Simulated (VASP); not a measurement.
# Gap of BiPbIO2, level by level

Aim: the band gap of BiPbIO2 at many levels of theory on one cell, with the cost of each. The levels: LDA, PBEsol, r2SCAN, TB-mBJ, BLYP, AM05, HSE06 and HSE03. LASPH is on for some levels and off for others; the table marks which. The start is a computed cell from the Materials Project.

Main program and level: VASP 6.6.1; LDA; plane waves and PAW (Bi_d, Pb_d, I, O), in the first sound run; inputs show where later runs differ.

## Step 1: Set-up

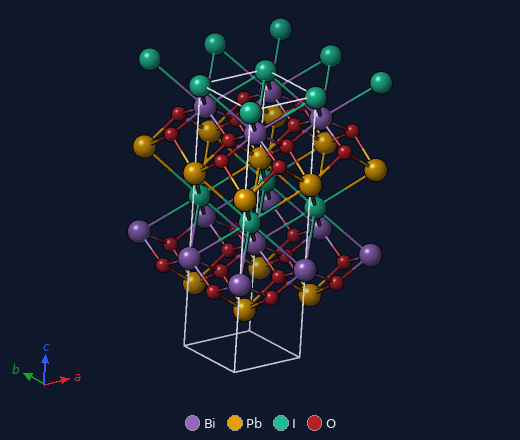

The starting structure, seen slightly off an axis (bismuth purple, lead orange, iodine teal, oxygen red). 2×2×1 cells are drawn. This picture shows the conventional cell, with its axes. Some periodic images of atoms are drawn too.

Coordinates:

```xyz
5
Lattice="-2.0367 2.0367 6.9416 2.0367 -2.0367 6.9416 2.0367 2.0367 -6.9416" Properties=species:S:1:pos:R:3 pbc="T T T"
Bi    0.0000    0.0000    4.6401
Pb    0.0000    0.0000    9.1570
I     0.0000    0.0000   13.7909
O     0.0000    2.0367    3.5601
O     2.0367    0.0000    3.5601
```

## Step 2: Bands with LDA

Levels along the symmetry lines show where the bands peak and cross; KPOINTS_OPT computes them in the converged potential. LDA, the lowest rung, knows the local density alone.

Contents of INCAR:

```
SYSTEM = BiPbIO2
PREC = Accurate
ENCUT = 520
EDIFF = 1E-06
NELM = 100
ISMEAR = 0
SIGMA = 0.02
LREAL = .FALSE.
ALGO = Normal
GGA = CA
NBANDS = 39
LORBIT = 11
LWAVE = .FALSE.
LCHARG = .FALSE.
KPAR = 8
```

Contents of POSCAR:

```
BiPbIO2
1.0
   -2.0367310000      2.0367310000      6.9416400000
    2.0367310000     -2.0367310000      6.9416400000
    2.0367310000      2.0367310000     -6.9416400000
Bi Pb I O
1 1 1 2
Direct
    0.3342220000      0.3342220000      0.0000000000
    0.6595680000      0.6595680000      0.0000000000
    0.9933470000      0.9933470000      0.0000000000
    0.7564310000      0.2564310000      0.5000000000
    0.2564310000      0.7564310000      0.5000000000
```

Contents of KPOINTS:

```
Automatic mesh
0
Gamma
5 5 5
0 0 0
```

Contents of KPOINTS_OPT:

```
Line mode
16
Line-mode
Reciprocal
  0.00000000   0.00000000   0.00000000 GAMMA
 -0.50000000   0.50000000   0.00000000 X

 -0.50000000   0.50000000   0.00000000 X
 -0.50000000   0.50000000  -0.04304405 Y

 -0.50000000   0.50000000  -0.04304405 Y
 -0.27152203   0.27152203  -0.27152203 S

 -0.27152203   0.27152203  -0.27152203 S
  0.00000000   0.00000000   0.00000000 GAMMA

  0.00000000   0.00000000   0.00000000 GAMMA
  0.50000000   0.50000000  -0.50000000 Z

  0.50000000   0.50000000  -0.50000000 Z
  0.27152203   0.72847797  -0.72847797 S1

  0.27152203   0.72847797  -0.72847797 S1
  0.00000000   0.50000000  -0.50000000 N

  0.00000000   0.50000000  -0.50000000 N
 -0.25000000   0.75000000  -0.25000000 P

 -0.25000000   0.75000000  -0.25000000 P
  0.04304405   0.95695595  -0.50000000 Y1

  0.04304405   0.95695595  -0.50000000 Y1
  0.50000000   0.50000000  -0.50000000 Z

 -0.50000000   0.50000000   0.00000000 X
 -0.25000000   0.75000000  -0.25000000 P
```

PAW data sets: Bi_d, Pb_d, I and O (PBE family, release 64).

On the command line:

```
$ mpirun -np 8 vasp_std
```

Output:

```text
[banner, memory and clock lines left out]
running    8 mpi-ranks, on    1 nodes
 distrk:  each k-point on    1 cores,    8 groups
 distr:  one band on    1 cores,    1 groups

 POSCAR found type information on POSCAR BiPbI O
 POSCAR found :  4 types and       5 ions
|                                                                             |
|           W    W    AA    RRRRR   N    N  II  N    N   GGGG   !!!           |
|           W    W   A  A   R    R  NN   N  II  NN   N  G    G  !!!           |
|           W    W  A    A  R    R  N N  N  II  N N  N  G       !!!           |
|           W WW W  AAAAAA  RRRRR   N  N N  II  N  N N  G  GGG   !            |
|           WW  WW  A    A  R   R   N   NN  II  N   NN  G    G                |
|           W    W  A    A  R    R  N    N  II  N    N   GGGG   !!!           |
|                                                                             |
|     For optimal performance we recommend to set                             |
|       NCORE = 2 up to number-of-cores-per-socket                            |
|     NCORE specifies how many cores store one orbital (NPAR=cpu/NCORE).      |
|     This setting can greatly improve the performance of VASP for DFT.       |
|     The default, NCORE=1 might be grossly inefficient on modern             |
|     multi-core architectures or massively parallel machines. Do your        |
|     Unfortunately you need to use the default for GW and RPA                |
|     calculations (for HF NCORE is supported but not extensively tested      |
|     yet).                                                                   |
|                                                                             |

|                                                                             |
|               ----> ADVICE to this user running VASP <----                  |
|                                                                             |
|     You enforced a specific xc type in the INCAR file but a different       |
|     [... a line on the potential file left out ...]
|     I HOPE YOU KNOW WHAT YOU ARE DOING!                                     |
|                                                                             |

 LDA part: xc-table for (Slater(with rela. corr.)+CA(PZ))
 , standard interpolation
 POSCAR, INCAR and KPOINTS ok, starting setup
 FFT: planning ... GRIDC
 FFT: planning ... GRID_SOFT
 FFT: planning ... GRID
 WAVECAR not read
 entering main loop
       N       E                     dE             d eps       ncg     rms          rms(c)
DAV:   1     0.537984765358E+03    0.53798E+03   -0.22041E+04  1404   0.135E+03
DAV:   2     0.433935237953E+02   -0.49459E+03   -0.45573E+03  1419   0.395E+02
DAV:   3    -0.282548865623E+02   -0.71648E+02   -0.68757E+02  1734   0.157E+02
DAV:   4    -0.318923464523E+02   -0.36375E+01   -0.36169E+01  1688   0.372E+01
DAV:   5    -0.320487405408E+02   -0.15639E+00   -0.15637E+00  1970   0.808E+00    0.115E+01
DAV:   6    -0.282095212842E+02    0.38392E+01   -0.10893E+01  2120   0.384E+01    0.593E+00
DAV:   7    -0.279277150370E+02    0.28181E+00   -0.23326E+00  1832   0.943E+00    0.273E+00
DAV:   8    -0.278842890569E+02    0.43426E-01   -0.60525E-01  1637   0.359E+00    0.888E-01
DAV:   9    -0.278704893767E+02    0.13800E-01   -0.16412E-02  2184   0.140E+00    0.302E-01
DAV:  10    -0.278710533618E+02   -0.56399E-03   -0.71163E-03  1922   0.734E-01    0.143E-01
DAV:  11    -0.278708524619E+02    0.20090E-03   -0.83097E-04  2296   0.217E-01    0.368E-02
DAV:  12    -0.278708642061E+02   -0.11744E-04   -0.16701E-04  1812   0.714E-02    0.270E-02
DAV:  13    -0.278708590296E+02    0.51765E-05   -0.25598E-05  2050   0.283E-02    0.615E-03
DAV:  14    -0.278708592173E+02   -0.18763E-06   -0.10109E-06  1133   0.690E-03
   1 F= -.27870859E+02 E0= -.27870859E+02  d E =-.117940E-16
 Start KPOINTS_OPT (optional k-point list driver)
k-point batch [1-18\176]
       N       E                     dE             ncg
DAV:   1     0.420585878597E+04   -0.13878E+05     1418
DAV:   2    -0.447771880877E+04   -0.86836E+04     1434
DAV:   3    -0.570750327136E+04   -0.12298E+04     1699
DAV:   4    -0.577065692970E+04   -0.63154E+02     1649
DAV:   5    -0.577332568108E+04   -0.26688E+01     2084
DAV:   6    -0.577338380778E+04   -0.58127E-01     1833
DAV:   7    -0.577338528888E+04   -0.14811E-02     2076
DAV:   8    -0.577338531774E+04   -0.28853E-04     1785
DAV:   9    -0.577338531835E+04   -0.60916E-06     1109
[...]
k-point batch [163-176\176]
       N       E                     dE             ncg
DAV:   1     0.719856960516E+04   -0.20481E+05     1092
DAV:   2     0.578504143082E+03   -0.66201E+04     1108
DAV:   3    -0.360336770146E+03   -0.93884E+03     1365
DAV:   4    -0.406352054064E+03   -0.46015E+02     1288
DAV:   5    -0.408349589605E+03   -0.19975E+01     1650
DAV:   6    -0.408393329672E+03   -0.43740E-01     1392
DAV:   7    -0.408394289755E+03   -0.96008E-03     1642
DAV:   8    -0.408394314282E+03   -0.24527E-04     1376
DAV:   9    -0.408394314759E+03   -0.47693E-06      842
```

Wall time 5.8 min (8 MPI ranks of AMD EPYC 7R43, shared host); peak memory 3.1 GiB.

Lines that name or quote the potential files are left out of all logs, and their timing lines are given in words.

Parts of OUTCAR (step 2):

```text
ion  position               nearest neighbor table
   1  0.334  0.334  0.000-   4 2.31   5 2.31   5 2.31   4 2.31   3 3.63   3 3.63   3 3.63   3 3.63
                             2 3.77   2 3.77   2 3.77   2 3.77
   2  0.660  0.660  0.000-   4 2.44   5 2.44   5 2.44   4 2.44   3 3.69   3 3.69   3 3.69   3 3.69
                             1 3.77   1 3.77   1 3.77   1 3.77
   3  0.993  0.993  0.000-   1 3.63   1 3.63   1 3.63   1 3.63   2 3.69   2 3.69   2 3.69   2 3.69

  LATTYP: Found a body centered tetragonal cell.
 ALAT       =     4.0734620000
 C/A-ratio  =     3.4082262213

 Subroutine GETGRP returns: Found  8 space group operations
 (whereof  8 operations were pure point group operations)

The static configuration has the point symmetry C_4v.

 Found     18 irreducible k-points:

   k-points           NKPTS =     18   k-points in BZ     NKDIM =     18   number of bands    NBANDS=     39

   dimension x,y,z NGX =    56 NGY =   56 NGZ =   56
   dimension x,y,z NGXF=   112 NGYF=  112 NGZF=  112

   ENCUT  =  520.0 eV  38.22 Ry    6.18 a.u.  13.97 13.97 13.97*2*pi/ulx,y,z

   NELECT =      48.0000    total number of electrons

 k-points in reciprocal lattice and weights: Automatic mesh
   0.00000000  0.00000000  0.00000000       0.008
   0.20000000  0.00000000  0.00000000       0.064
   0.40000000  0.00000000  0.00000000       0.064
   0.20000000  0.20000000  0.00000000       0.064
   0.40000000  0.20000000 -0.00000000       0.128
  -0.40000000  0.20000000  0.00000000       0.128
  -0.20000000  0.20000000  0.00000000       0.032
   0.40000000  0.40000000 -0.00000000       0.064
  -0.40000000  0.40000000  0.00000000       0.032
[...]
-0.40000000  0.40000000  0.40000000       0.032
  -0.40000000 -0.40000000  0.40000000       0.016

 average (electrostatic) potential at core
       1-105.7273       2 -91.1748       3 -89.8989       4 -69.3864       5 -69.3864

 E-fermi :   4.4584

 k-point     1 :       0.0000    0.0000    0.0000
  band No.  band energies     occupation
    ...
     20       2.8431      2.00000
     21       2.8431      2.00000
     22       3.8793      2.00000
     23       3.8900      2.00000
     24       3.8900      2.00000
     25       6.0323      0.00000
     26       8.7297      0.00000
     27       9.4235      0.00000
     28       9.4235      0.00000
     29      10.3699      0.00000
    ...

 k-point     2 :       0.2000    0.0000    0.0000
  band No.  band energies     occupation
    ...
     20       2.6088      2.00000
     21       3.0685      2.00000
     22       3.5699      2.00000
     23       4.0402      2.00000
     24       4.1023      2.00000
     25       6.9591      0.00000
     26       8.2385      0.00000
     27       8.8748      0.00000
     28       9.2920      0.00000
     29      10.0968      0.00000
    ...

 k-point     3 :       0.4000    0.0000    0.0000
  band No.  band energies     occupation
    ...
     20       2.0918      2.00000
     21       3.0824      2.00000
     22       3.4476      2.00000
     23       4.1548      2.00000
     24       4.3130      2.00000
     25       7.7657      0.00000
     26       8.2009      0.00000
     27       9.2404      0.00000
     28       9.2641      0.00000
     29       9.9217      0.00000
    ...

  Total       -4.0306876     -4.0306876     -3.3097825      0.0000000      0.0000000     -0.0000000
  in kB      -56.0660941    -56.0660941    -46.0384410      0.0000000      0.0000000     -0.0000000
  external PRESSURE =     -52.7235430 kB  Pullay stress =       0.0000000 kB

  energy-cutoff  :      520.00
  volume of cell :      115.18
      direct lattice vectors                 reciprocal lattice vectors
    -2.036731000  2.036731000  6.941640000     0.000000000  0.245491427  0.072029088
     2.036731000 -2.036731000  6.941640000     0.245491427  0.000000000  0.072029088
     2.036731000  2.036731000 -6.941640000     0.245491427  0.245491427  0.000000000

 POSITION                                       TOTAL-FORCE (eV/Angst)
 -----------------------------------------------------------------------------------
      0.00000      0.00000      4.64010         0.000000      0.000000     -0.529894
      0.00000      0.00000      9.15697        -0.000000     -0.000000      0.571085
      0.00000      0.00000     13.79091         0.000000      0.000000     -0.090007
     -0.00000      2.03673      3.56010         0.000000      0.000000      0.024408
      2.03673     -0.00000      3.56010         0.000000      0.000000      0.024408
 -----------------------------------------------------------------------------------
    total drift:                               -0.000000     -0.000000      0.000803

  FREE ENERGIE OF THE ION-ELECTRON SYSTEM (eV)
  ---------------------------------------------------
  free  energy   TOTEN  =       -27.8708592173 eV

  energy  without entropy=      -27.8708592173  energy(sigma->0) =      -27.87085922

 total charge
# of ion       s       p       d       tot
------------------------------------------
    1        1.609   0.905  10.011  12.526
    2        1.451   0.486   9.862  11.799
    3        1.511   2.762   0.010   4.282
    4        1.564   3.350   0.000   4.914
    5        1.564   3.350   0.000   4.914
--------------------------------------------------
tot          7.699  10.854  19.882  38.435

[... 3 further parts left out ...]
```

Spin-orbit coupling is off here; with elements this heavy it splits and shifts levels by tenths of an eV or more. The PAW data sets were made with PBE, though LDA sets exist; this is a small mismatch. At this level the cell is under a tension of 5.3 GPa, so at these settings it is away from equilibrium.

This step gave:

```
SCF cycles                        : 14
electrons                         : 48
bands                             : 39
irreducible k-points              : 18
symmetry operations               : 8
free energy (TOTEN)               : -27.87 eV
Fermi energy                      : 4.458 eV
pressure                          : -5.272 GPa
metallic                          : no
least gap on mesh and path        : 1.652 eV
least direct gap on mesh and path : 2.013 eV
valence top at k                  : 0.3477, 0.6523, -0.5
conduction bottom at k            : 0, 0, 0
least direct gap at k             : 0.4695, 0.5305, -0.5
```

Electronic bands along the path, in eV, zero at the valence-band top; v1 is the highest filled band, c1 the lowest empty one:

```tsv
point	v4	v3	v2	v1	c1	c2	c3	c4
Γ	-1.54	-0.50	-0.49	-0.49	1.65	4.35	5.04	5.04
X	-1.68	-1.22	-0.93	-0.65	1.95	3.62	4.10	4.24
Y	-1.66	-1.26	-1.01	-0.69	2.08	3.69	4.08	4.25
S	-1.63	-0.88	-0.13	-0.02	3.47	4.01	4.91	5.12
Γ	-1.54	-0.50	-0.49	-0.49	1.65	4.35	5.04	5.04
Z	-1.33	-0.41	-0.35	-0.35	1.73	3.79	4.19	4.19
S1	-1.63	-0.88	-0.13	-0.02	3.47	4.01	4.91	5.12
N	-1.30	-1.03	-0.19	-0.02	3.38	4.08	4.87	5.04
P	-1.96	-1.22	-0.97	-0.65	2.56	2.56	4.12	5.39
Y1	-1.66	-1.26	-1.01	-0.69	2.08	3.69	4.08	4.25
Z	-1.33	-0.41	-0.35	-0.35	1.73	3.79	4.19	4.19
jump to X	-1.68	-1.22	-0.93	-0.65	1.95	3.62	4.10	4.24
P	-1.96	-1.22	-0.97	-0.65	2.56	2.56	4.12	5.39
```

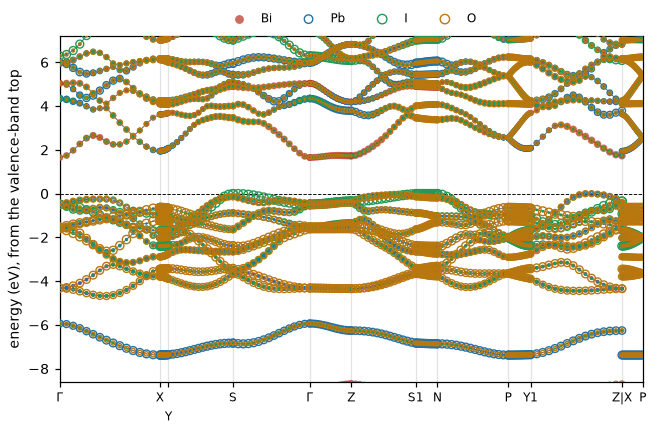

Electronic bands along the path; dots are coloured as in the legend, and their area grows with the weight.

Force by atom:

```tsv
atom	x (eV/Å)	y (eV/Å)	z (eV/Å)	size
Bi1	0.000	0.000	-0.530	0.530
Pb2	0.000	0.000	0.571	0.571
I3	0.000	0.000	-0.090	0.090
O4	0.000	0.000	0.024	0.024
O5	0.000	0.000	0.024	0.024
```

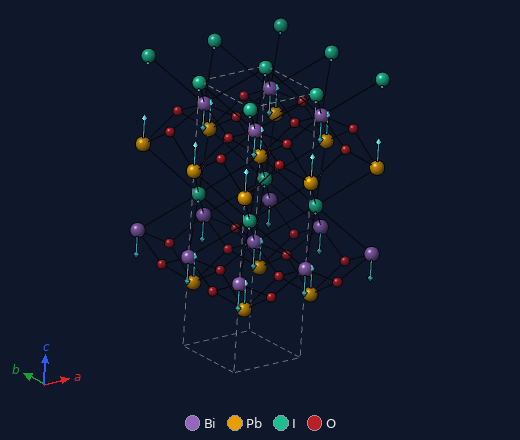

Force as arrows, the longest 0.571 eV/Å. 2×2×1 conventional cells are drawn. Some periodic images of atoms are drawn too.

The gap is 1.65 eV, indirect.

[end of part 1 of 4]

[Lines on the potential files, build, host, timing and source positions are cut from VASP's logs without a mark.]

[Logs are printed without paths, hosts, clocks, repeated set-up lines and the standing remarks that a program may print on its own settings, such as how far it seeks lower states.]

[Hosts, paths, dates, database ids (printed as entryN), source tags and the programs' standing remarks are cut or masked in the printed files.]

[A measured line is paired with the nearest computed mode of its activity, which favours agreement.]

[In band tables of VASP the shares of atoms and orbitals are scaled to a sum of 1 inside the atoms' spheres.]
